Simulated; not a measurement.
**Sn: a two-dimensional strain map**

Aim: for Sn, map the energy over biaxial and axial strain.

Method: DFT r2SCAN, scalar-relativistic, plane waves, PAW.

2 further runs of the same task are left out: 2 set aside as unsound or not needed. Runs told in other sessions of the task aren't counted.

### 1 The starting structure

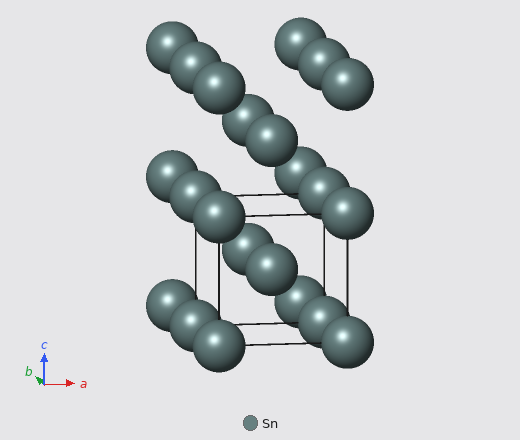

Start, viewed slightly off an axis; tin teal. 1×2×2 cells are drawn. Atoms on the faces are drawn again on the opposite ones. The cell drawn here is the conventional one.

Coordinates:

```cif
data_structure
_symmetry_space_group_name_H-M 'Im-3m'
_symmetry_Int_Tables_number 229
_cell_length_a 3.7826
_cell_length_b 3.7826
_cell_length_c 3.7826
_cell_angle_alpha 90.000
_cell_angle_beta 90.000
_cell_angle_gamma 90.000
_cell_volume 54.12
loop_
_atom_site_label
_atom_site_type_symbol
_atom_site_symmetry_multiplicity
_atom_site_Wyckoff_symbol
_atom_site_fract_x
_atom_site_fract_y
_atom_site_fract_z
_atom_site_occupancy
Sn1 Sn 2 a 0.00000 0.00000 0.00000 1
```

It goes back to an entry of the Materials Project, which need not be the stable form.

It is the result of an earlier relaxation at this level (volume 27.06 Å³/atom; gap on the mesh: none (metal)).

### 2 The reference cell

Reference values: F = -6038.3966 eV; pressure -0.31 GPa; largest force 0.000 eV/Å; gap on the mesh none (metal). It was computed beforehand with the settings of the runs below.

### 3 The scan: a two-dimensional strain map

The cell is strained by p along both x and y and by q along z, with fractional coordinates fixed.

### 4 p = -0.050, q = -0.050

The input, input.yaml:

```yaml
crystal:
  lattice:
    - [-1.7967215098, 1.7967215098, 1.7967215098]
    - [1.7967215098, -1.7967215098, 1.7967215098]
    - [1.7967215098, 1.7967215098, -1.7967215098]
  atoms:
    - { symbol: Sn, position: [0.0, 0.0, 0.0] }
basis:
  ecutwfc: 500
kpoints:
  mp_grid: { grid: [22, 22, 22] }
hamiltonian:
  xc: r2scan
scf:
  occupations: { method: gaussian, width: 0.15 }
output:
  forces: true
  stress: true
  eigenvalues: true
```

Command:

```sh
$ dft run input.yaml --threads 2 --pin off --max-ram 5120MiB --backend cpu --events-out ev --progress --plain --runs-dir out
```

Output (excerpt; [...] marks lines left out):

```text
Warning: RAYON_NUM_THREADS=2 ignored (pool sized by the plan → 2); use --threads N
[...]
Pseudopotentials: kind: paw
Pseudopotential: Sn, paw, valence charge 14, recommended cutoff 500 eV (meta_gga), Sn.paw
Functional definition: r2SCAN
[...]
Crystal: 1 atoms, lattice volume = 23.201 Å³
Basis set: ecut = 500 eV, 603 PW (Γ), exchange–correlation on 96×96×96 points (64 copies of the dense FFT grid, shifted against one another)
Bands: 11, of which v1, the nominal top of the filled ones, is band 7 counted from 1 (6 counted from 0)
Symmetry: 48 space group operations
Space group: Im-3m (ITA 229), of the structure as read, at distance tolerance 2.9e-5 Å
k-points: 328 of 10648
[...]
SCF iter   1: F=—  HF=-6038.273222 eV  |F-HF|=—  |Δ(HF+E_count)|=         —  Δρ=5.62e-3  dr2=3.03e-3  dr2_τ=9.60e-4  ethr=1.77e-3  ⟨swp⟩=5.0  Hψ=21567  notcnv=0
[...]
SCF iter   6: F=-6038.286137 eV  HF=-6038.286137 eV  |F-HF|=1.31e-7  |Δ(HF+E_count)|=   1.82e-6  Δρ=1.84e-5  dr2=5.30e-8  dr2_τ=2.03e-9  ethr=7.14e-10  ⟨swp⟩=7.6  Hψ=18849  notcnv=0
[...]
SCF converged after 6 iterations
Free energy (F): -6038.286137 eV
[...]
E sigma→0 (E₀):  -6038.283862 eV
Entropy (-TS):   -0.004550 eV (-4.550 meV/atom)
Fermi energy:    13.323563 eV
[...]
--- Forces (eV/Å), atoms counted from 1 ---
  atom   1  Sn    -0.00000000     0.00000000     0.00000000
[...]
--- Stress (GPa, compression-positive) ---
       11.054067       0.000000       0.000000
       -0.000000      11.054067      -0.000000
       -0.000000       0.000000      11.054067
  P = ⅓ Tr σ = 11.0541 GPa (110.541 kbar)
--- Band table (eV; the first three rows and the last of 328) ---
  k-point 0: bands = ["-9.1378", "-9.1378", "-9.1378", "-8.9008", "-8.9008", "0.3784", "23.4885", "23.4885", "23.4885", "26.4645", "26.4645"]
[...]
```

Wall time 5.3 s (2 threads of Intel Xeon Platinum 8375C at 2.90GHz (Ice Lake), shared host); peak memory 0.48 GiB.

### 5 p = -0.050, q = 0.000

Edit input.yaml of step 4 so:

```diff
@@ -2,5 +2,5 @@
   lattice:
-    - [-1.7967215098, 1.7967215098, 1.7967215098]
-    - [1.7967215098, -1.7967215098, 1.7967215098]
-    - [1.7967215098, 1.7967215098, -1.7967215098]
+    - [-1.7967215098, 1.7967215098, 1.8912857998]
+    - [1.7967215098, -1.7967215098, 1.8912857998]
+    - [1.7967215098, 1.7967215098, -1.8912857998]
   atoms:
```

Command:

```sh
$ dft run input.yaml --threads 2 --pin off --max-ram 5120MiB --backend cpu --events-out ev --progress --plain --runs-dir out
```

Output (excerpt; [...] marks lines left out):

```text
Warning: RAYON_NUM_THREADS=2 ignored (pool sized by the plan → 2); use --threads N
[...]
Pseudopotentials: kind: paw
Pseudopotential: Sn, paw, valence charge 14, recommended cutoff 500 eV (meta_gga), Sn.paw
Functional definition: r2SCAN
[...]
Crystal: 1 atoms, lattice volume = 24.422 Å³
Basis set: ecut = 500 eV, 627 PW (Γ), exchange–correlation on 96×96×96 points (64 copies of the dense FFT grid, shifted against one another)
Bands: 11, of which v1, the nominal top of the filled ones, is band 7 counted from 1 (6 counted from 0)
Symmetry: 16 space group operations
Space group: I4/mmm (ITA 139), of the structure as read, at distance tolerance 2.9e-5 Å
k-points: 834 of 10648
[...]
SCF iter   1: F=—  HF=-6038.340227 eV  |F-HF|=—  |Δ(HF+E_count)|=         —  Δρ=5.32e-3  dr2=2.88e-3  dr2_τ=6.25e-4  ethr=1.77e-3  ⟨swp⟩=5.0  Hψ=54687  notcnv=0
[...]
SCF iter   6: F=-6038.351228 eV  HF=-6038.351228 eV  |F-HF|=1.03e-7  |Δ(HF+E_count)|=   2.28e-6  Δρ=1.62e-5  dr2=4.64e-8  dr2_τ=1.81e-9  ethr=7.14e-10  ⟨swp⟩=4.8  Hψ=48794  notcnv=0
[...]
SCF converged after 6 iterations
Free energy (F): -6038.351228 eV
[...]
E sigma→0 (E₀):  -6038.348189 eV
Entropy (-TS):   -0.006077 eV (-6.077 meV/atom)
Fermi energy:    12.476047 eV
[...]
--- Forces (eV/Å), atoms counted from 1 ---
  atom   1  Sn    -0.00000000     0.00000000     0.00000000
[...]
--- Stress (GPa, compression-positive) ---
        6.525522       0.000000      -0.000000
        0.000000       6.525522      -0.000000
        0.000000       0.000000       6.278883
  P = ⅓ Tr σ = 6.4433 GPa (64.433 kbar)
--- Band table (eV; the first three rows and the last of 834) ---
  k-point 0: bands = ["-9.9500", "-9.9500", "-9.9295", "-9.7599", "-9.7262", "-0.0416", "21.7870", "22.1159", "22.1159", "25.0423", "25.9028"]
[...]
```

It took 14 s on 2 threads of Intel Xeon Platinum 8375C at 2.90GHz (Ice Lake), shared host; peak memory 0.65 GiB.

### 6 p = -0.050, q = 0.050

Edit input.yaml of step 5 so:

```diff
@@ -2,5 +2,5 @@
   lattice:
-    - [-1.7967215098, 1.7967215098, 1.8912857998]
-    - [1.7967215098, -1.7967215098, 1.8912857998]
-    - [1.7967215098, 1.7967215098, -1.8912857998]
+    - [-1.7967215098, 1.7967215098, 1.9858500898]
+    - [1.7967215098, -1.7967215098, 1.9858500898]
+    - [1.7967215098, 1.7967215098, -1.9858500898]
   atoms:
```

Command:

```sh
$ dft run input.yaml --threads 2 --pin off --max-ram 5120MiB --backend cpu --events-out ev --progress --plain --runs-dir out
```

Output (excerpt; [...] marks lines left out):

```text
Warning: RAYON_NUM_THREADS=2 ignored (pool sized by the plan → 2); use --threads N
[...]
Pseudopotentials: kind: paw
Pseudopotential: Sn, paw, valence charge 14, recommended cutoff 500 eV (meta_gga), Sn.paw
Functional definition: r2SCAN
[...]
Crystal: 1 atoms, lattice volume = 25.643 Å³
Basis set: ecut = 500 eV, 635 PW (Γ), exchange–correlation on 96×96×96 points (64 copies of the dense FFT grid, shifted against one another)
Bands: 11, of which v1, the nominal top of the filled ones, is band 7 counted from 1 (6 counted from 0)
Symmetry: 16 space group operations
Space group: I4/mmm (ITA 139), of the structure as read, at distance tolerance 2.9e-5 Å
k-points: 834 of 10648
[...]
SCF iter   1: F=—  HF=-6038.378685 eV  |F-HF|=—  |Δ(HF+E_count)|=         —  Δρ=5.03e-3  dr2=2.78e-3  dr2_τ=3.94e-4  ethr=1.77e-3  ⟨swp⟩=5.0  Hψ=54767  notcnv=0
[...]
SCF iter   6: F=-6038.387507 eV  HF=-6038.387507 eV  |F-HF|=9.42e-9  |Δ(HF+E_count)|=   8.85e-8  Δρ=3.45e-6  dr2=2.96e-9  dr2_τ=7.27e-11  ethr=2.20e-10  ⟨swp⟩=3.5  Hψ=33109  notcnv=0
[...]
SCF converged after 6 iterations
Free energy (F): -6038.387507 eV
[...]
E sigma→0 (E₀):  -6038.384288 eV
Entropy (-TS):   -0.006438 eV (-6.438 meV/atom)
Fermi energy:    11.721391 eV
[...]
--- Forces (eV/Å), atoms counted from 1 ---
  atom   1  Sn    -0.00000000     0.00000000    -0.00000000
[...]
--- Stress (GPa, compression-positive) ---
        2.924661       0.000000       0.000000
        0.000000       2.924661      -0.000000
        0.000000       0.000000       3.343122
  P = ⅓ Tr σ = 3.0641 GPa (30.641 kbar)
--- Band table (eV; the first three rows and the last of 834) ---
  k-point 0: bands = ["-10.6849", "-10.6849", "-10.6536", "-10.5384", "-10.4850", "-0.4262", "20.3612", "20.7911", "20.7911", "23.8267", "24.7755"]
[...]
```

It took 13 s on 2 threads of Intel Xeon Platinum 8375C at 2.90GHz (Ice Lake), shared host; peak memory 0.65 GiB.

### 7 p = 0.000, q = -0.050

Edit input.yaml of step 6 so:

```diff
@@ -2,5 +2,5 @@
   lattice:
-    - [-1.7967215098, 1.7967215098, 1.9858500898]
-    - [1.7967215098, -1.7967215098, 1.9858500898]
-    - [1.7967215098, 1.7967215098, -1.9858500898]
+    - [-1.8912857998, 1.8912857998, 1.7967215098]
+    - [1.8912857998, -1.8912857998, 1.7967215098]
+    - [1.8912857998, 1.8912857998, -1.7967215098]
   atoms:
```

Command:

```sh
$ dft run input.yaml --threads 2 --pin off --max-ram 5120MiB --backend cpu --events-out ev --progress --plain --runs-dir out
```

Output (excerpt; [...] marks lines left out):

```text
[...]
SCF converged after 6 iterations
Free energy (F): -6038.389735 eV
[...]
E sigma→0 (E₀):  -6038.386886 eV
Entropy (-TS):   -0.005698 eV (-5.698 meV/atom)
Fermi energy:    11.647969 eV
[...]
--- Forces (eV/Å), atoms counted from 1 ---
  atom   1  Sn    -0.00000000     0.00000000     0.00000000
[...]
--- Stress (GPa, compression-positive) ---
        3.148075      -0.000000      -0.000000
       -0.000000       3.148075       0.000000
        0.000000       0.000000       1.867132
  P = ⅓ Tr σ = 2.7211 GPa (27.211 kbar)
--- Band table (eV; the first three rows and the last of 834) ---
  k-point 0: bands = ["-10.7329", "-10.7142", "-10.7142", "-10.5652", "-10.5312", "-0.4413", "20.4580", "20.4580", "20.9698", "24.4735", "24.4735"]
[...]
```

Run time: 16 s. Hardware: 2 threads of Intel Xeon Platinum 8375C at 2.90GHz (Ice Lake), shared host; peak memory 0.66 GiB.

### 8 Point p = 0.000, q = 0.050

Edit input.yaml of step 7 so:

```diff
@@ -2,5 +2,5 @@
   lattice:
-    - [-1.8912857998, 1.8912857998, 1.7967215098]
-    - [1.8912857998, -1.8912857998, 1.7967215098]
-    - [1.8912857998, 1.8912857998, -1.7967215098]
+    - [-1.8912857998, 1.8912857998, 1.9858500898]
+    - [1.8912857998, -1.8912857998, 1.9858500898]
+    - [1.8912857998, 1.8912857998, -1.9858500898]
   atoms:
```

Command:

```sh
$ dft run input.yaml --threads 2 --pin off --max-ram 5120MiB --backend cpu --events-out ev --progress --plain --runs-dir out
```

Output (excerpt; [...] marks lines left out):

```text
[...]
SCF converged after 6 iterations
Free energy (F): -6038.385774 eV
[...]
E sigma→0 (E₀):  -6038.382104 eV
Entropy (-TS):   -0.007340 eV (-7.340 meV/atom)
Fermi energy:    10.156280 eV
[...]
--- Forces (eV/Å), atoms counted from 1 ---
  atom   1  Sn     0.00000000     0.00000000    -0.00000000
[...]
--- Stress (GPa, compression-positive) ---
       -2.551417       0.000000      -0.000000
        0.000000      -2.551417       0.000000
        0.000000       0.000000      -2.088849
  P = ⅓ Tr σ = -2.3972 GPa (-23.972 kbar)
--- Band table (eV; the first three rows and the last of 834) ---
  k-point 0: bands = ["-12.1551", "-12.1551", "-12.1449", "-12.0345", "-12.0128", "-1.1706", "17.9872", "18.2221", "18.2221", "22.5331", "22.7379"]
[...]
```

Run time: 15 s. Hardware: 2 threads of Intel Xeon Platinum 8375C at 2.90GHz (Ice Lake), shared host; peak memory 0.69 GiB.

### 9 p = 0.050, q = -0.050

Edit input.yaml of step 8 so:

```diff
@@ -2,5 +2,5 @@
   lattice:
-    - [-1.8912857998, 1.8912857998, 1.9858500898]
-    - [1.8912857998, -1.8912857998, 1.9858500898]
-    - [1.8912857998, 1.8912857998, -1.9858500898]
+    - [-1.9858500898, 1.9858500898, 1.7967215098]
+    - [1.9858500898, -1.9858500898, 1.7967215098]
+    - [1.9858500898, 1.9858500898, -1.7967215098]
   atoms:
```

Command:

```sh
$ dft run input.yaml --threads 2 --pin off --max-ram 5120MiB --backend cpu --events-out ev --progress --plain --runs-dir out
```

Output (excerpt; [...] marks lines left out):

```text
[...]
SCF converged after 6 iterations
Free energy (F): -6038.396616 eV
[...]
E sigma→0 (E₀):  -6038.393571 eV
Entropy (-TS):   -0.006090 eV (-6.090 meV/atom)
Fermi energy:    10.191147 eV
[...]
--- Forces (eV/Å), atoms counted from 1 ---
  atom   1  Sn     0.00000000     0.00000000    -0.00000000
[...]
--- Stress (GPa, compression-positive) ---
       -1.851321       0.000000       0.000000
        0.000000      -1.851321       0.000000
        0.000000      -0.000000      -3.112069
  P = ⅓ Tr σ = -2.2716 GPa (-22.716 kbar)
--- Band table (eV; the first three rows and the last of 834) ---
  k-point 0: bands = ["-12.1321", "-12.1028", "-12.1028", "-12.0179", "-11.9678", "-1.1599", "17.8197", "17.8197", "18.7932", "21.7807", "22.8463"]
[...]
```

Run time: 12 s. Hardware: 2 threads of Intel Xeon Platinum 8375C at 2.90GHz (Ice Lake), shared host; peak memory 0.69 GiB.

### 10 p = 0.050, q = 0.000

Edit input.yaml of step 9 so:

```diff
@@ -2,5 +2,5 @@
   lattice:
-    - [-1.9858500898, 1.9858500898, 1.7967215098]
-    - [1.9858500898, -1.9858500898, 1.7967215098]
-    - [1.9858500898, 1.9858500898, -1.7967215098]
+    - [-1.9858500898, 1.9858500898, 1.8912857998]
+    - [1.9858500898, -1.9858500898, 1.8912857998]
+    - [1.9858500898, 1.9858500898, -1.8912857998]
   atoms:
```

Command:

```sh
$ dft run input.yaml --threads 2 --pin off --max-ram 5120MiB --backend cpu --events-out ev --progress --plain --runs-dir out
```

Output (excerpt; [...] marks lines left out):

```text
Warning: RAYON_NUM_THREADS=2 ignored (pool sized by the plan → 2); use --threads N
[...]
Pseudopotentials: kind: paw
Pseudopotential: Sn, paw, valence charge 14, recommended cutoff 500 eV (meta_gga), Sn.paw
Functional definition: r2SCAN
[...]
Crystal: 1 atoms, lattice volume = 29.834 Å³
Basis set: ecut = 500 eV, 743 PW (Γ), exchange–correlation on 100×100×100 points (64 copies of the dense FFT grid, shifted against one another)
Bands: 11, of which v1, the nominal top of the filled ones, is band 7 counted from 1 (6 counted from 0)
Symmetry: 16 space group operations
Space group: I4/mmm (ITA 139), of the structure as read, at distance tolerance 3.1e-5 Å
k-points: 834 of 10648
[...]
SCF iter   1: F=—  HF=-6038.353486 eV  |F-HF|=—  |Δ(HF+E_count)|=         —  Δρ=4.32e-3  dr2=2.34e-3  dr2_τ=1.12e-4  ethr=1.77e-3  ⟨swp⟩=5.0  Hψ=53236  notcnv=0
[...]
SCF iter   6: F=-6038.358150 eV  HF=-6038.358150 eV  |F-HF|=1.94e-7  |Δ(HF+E_count)|=   1.72e-6  Δρ=1.89e-5  dr2=6.65e-8  dr2_τ=2.74e-9  ethr=7.14e-10  ⟨swp⟩=8.0  Hψ=48719  notcnv=0
[...]
SCF converged after 6 iterations
Free energy (F): -6038.358150 eV
[...]
E sigma→0 (E₀):  -6038.354584 eV
Entropy (-TS):   -0.007133 eV (-7.133 meV/atom)
Fermi energy:    9.478607 eV
[...]
--- Forces (eV/Å), atoms counted from 1 ---
  atom   1  Sn     0.00000000     0.00000000     0.00000000
[...]
--- Stress (GPa, compression-positive) ---
       -3.724556       0.000000      -0.000000
        0.000000      -3.724556       0.000000
        0.000000      -0.000000      -4.941511
  P = ⅓ Tr σ = -4.1302 GPa (-41.302 kbar)
--- Band table (eV; the first three rows and the last of 834) ---
  k-point 0: bands = ["-12.8164", "-12.8077", "-12.8077", "-12.7117", "-12.6892", "-1.5048", "16.8950", "16.8950", "17.2428", "21.3808", "22.0258"]
[...]
```

It took 13 s on 2 threads of Intel Xeon Platinum 8375C at 2.90GHz (Ice Lake), shared host; peak memory 0.7 GiB.

### 11 Point p = 0.050, q = 0.050

Edit input.yaml of step 10 so:

```diff
@@ -2,5 +2,5 @@
   lattice:
-    - [-1.9858500898, 1.9858500898, 1.8912857998]
-    - [1.9858500898, -1.9858500898, 1.8912857998]
-    - [1.9858500898, 1.9858500898, -1.8912857998]
+    - [-1.9858500898, 1.9858500898, 1.9858500898]
+    - [1.9858500898, -1.9858500898, 1.9858500898]
+    - [1.9858500898, 1.9858500898, -1.9858500898]
   atoms:
```

Command:

```sh
$ dft run input.yaml --threads 2 --pin off --max-ram 5120MiB --backend cpu --events-out ev --progress --plain --runs-dir out
```

Output (excerpt; [...] marks lines left out):

```text
[...]
SCF converged after 6 iterations
Free energy (F): -6038.309521 eV
[...]
E sigma→0 (E₀):  -6038.305689 eV
Entropy (-TS):   -0.007664 eV (-7.664 meV/atom)
Fermi energy:    8.826665 eV
[...]
--- Forces (eV/Å), atoms counted from 1 ---
  atom   1  Sn    -0.00000000     0.00000000     0.00000000
[...]
--- Stress (GPa, compression-positive) ---
       -5.445243      -0.000000      -0.000000
        0.000000      -5.445243      -0.000000
        0.000000       0.000000      -5.445243
  P = ⅓ Tr σ = -5.4452 GPa (-54.452 kbar)
--- Band table (eV; the first three rows and the last of 328) ---
  k-point 0: bands = ["-13.4457", "-13.4457", "-13.4457", "-13.3491", "-13.3491", "-1.8236", "15.9438", "15.9438", "15.9438", "21.0291", "21.0291"]
[...]
```

Run time: 5.5 s. Hardware: 2 threads of Intel Xeon Platinum 8375C at 2.90GHz (Ice Lake), shared host; peak memory 0.55 GiB.

### 12 Point p = -0.050, q = -0.025

The input, input.yaml:

```yaml
crystal:
  lattice:
    - [-1.7967215098, 1.7967215098, 1.8440036548]
    - [1.7967215098, -1.7967215098, 1.8440036548]
    - [1.7967215098, 1.7967215098, -1.8440036548]
  atoms:
    - { symbol: Sn, position: [0.0, 0.0, 0.0] }
basis:
  ecutwfc: 500
kpoints:
  mp_grid: { grid: [22, 22, 22] }
hamiltonian:
  xc: r2scan
scf:
  occupations: { method: gaussian, width: 0.15 }
output:
  forces: true
  stress: true
  eigenvalues: true
  write_density: true
  write_potential: true
  elf: true
  volumetric_format: npy
```

Command:

```sh
$ dft run input.yaml --threads 2 --pin off --max-ram 5120MiB --backend cpu --events-out ev --progress --plain --runs-dir out
```

Output (excerpt; [...] marks lines left out):

```text
[...]
SCF converged after 6 iterations
Free energy (F): -6038.323245 eV
[...]
E sigma→0 (E₀):  -6038.320726 eV
Entropy (-TS):   -0.005038 eV (-5.038 meV/atom)
Fermi energy:    12.874524 eV
[...]
--- Forces (eV/Å), atoms counted from 1 ---
  atom   1  Sn    -0.00000000    -0.00000000    -0.00000000
[...]
--- Stress (GPa, compression-positive) ---
        8.606626       0.000000       0.000000
        0.000000       8.606626      -0.000000
        0.000000      -0.000000       8.535768
  P = ⅓ Tr σ = 8.5830 GPa (85.830 kbar)
--- Band table (eV; the first three rows and the last of 834) ---
  k-point 0: bands = ["-9.5539", "-9.5539", "-9.5423", "-9.3407", "-9.3216", "0.1639", "22.5986", "22.8025", "22.8025", "25.7250", "26.1560"]
[...]
```

Wall time 16 s (2 threads of Intel Xeon Platinum 8375C at 2.90GHz (Ice Lake), shared host); peak memory 0.64 GiB.

The maps below are laid out on this run's own conventional cell (a, b, c = 3.593, 3.593, 3.688 Å).

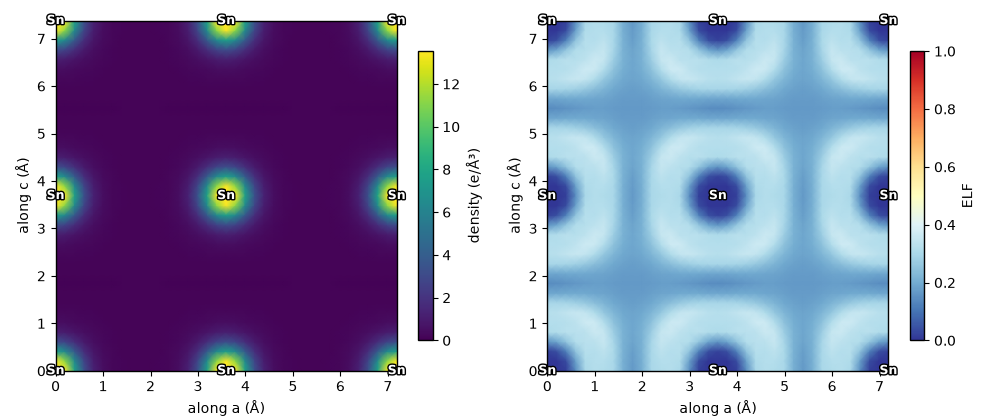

Density (left) and ELF (right) in a lattice plane of the grid's cell (edges 3.59 and 3.69 Å, at 0.000 of the third edge), which holds Sn. Only atoms in the plane are labelled; the density scale stops at 13.53 e/Å³. Both are smooth fields of the valence electrons: close to the nuclei they are not physical.

### 13 Point p = -0.050, q = 0.025

The input, input.yaml:

```yaml
crystal:
  lattice:
    - [-1.7967215098, 1.7967215098, 1.9385679448]
    - [1.7967215098, -1.7967215098, 1.9385679448]
    - [1.7967215098, 1.7967215098, -1.9385679448]
  atoms:
    - { symbol: Sn, position: [0.0, 0.0, 0.0] }
basis:
  ecutwfc: 500
kpoints:
  mp_grid: { grid: [22, 22, 22] }
hamiltonian:
  xc: r2scan
scf:
  occupations: { method: gaussian, width: 0.15 }
output:
  forces: true
  stress: true
  eigenvalues: true
```

Command:

```sh
$ dft run input.yaml --threads 2 --pin off --max-ram 5120MiB --backend cpu --events-out ev --progress --plain --runs-dir out
```

Output (excerpt; [...] marks lines left out):

```text
[...]
SCF converged after 6 iterations
Free energy (F): -6038.372156 eV
[...]
E sigma→0 (E₀):  -6038.368805 eV
Entropy (-TS):   -0.006702 eV (-6.702 meV/atom)
Fermi energy:    12.095698 eV
[...]
--- Forces (eV/Å), atoms counted from 1 ---
  atom   1  Sn    -0.00000000     0.00000000     0.00000000
[...]
--- Stress (GPa, compression-positive) ---
        4.564599       0.000000       0.000000
        0.000000       4.564599       0.000000
        0.000000       0.000000       4.728327
  P = ⅓ Tr σ = 4.6192 GPa (46.192 kbar)
--- Band table (eV; the first three rows and the last of 834) ---
  k-point 0: bands = ["-10.3264", "-10.3264", "-10.3001", "-10.1591", "-10.1135", "-0.2381", "21.0436", "21.4432", "21.4432", "24.4098", "25.4573"]
[...]
```

Wall time 13 s (2 threads of Intel Xeon Platinum 8375C at 2.90GHz (Ice Lake), shared host); peak memory 0.65 GiB.

(Part 1 of 2 ends here.)
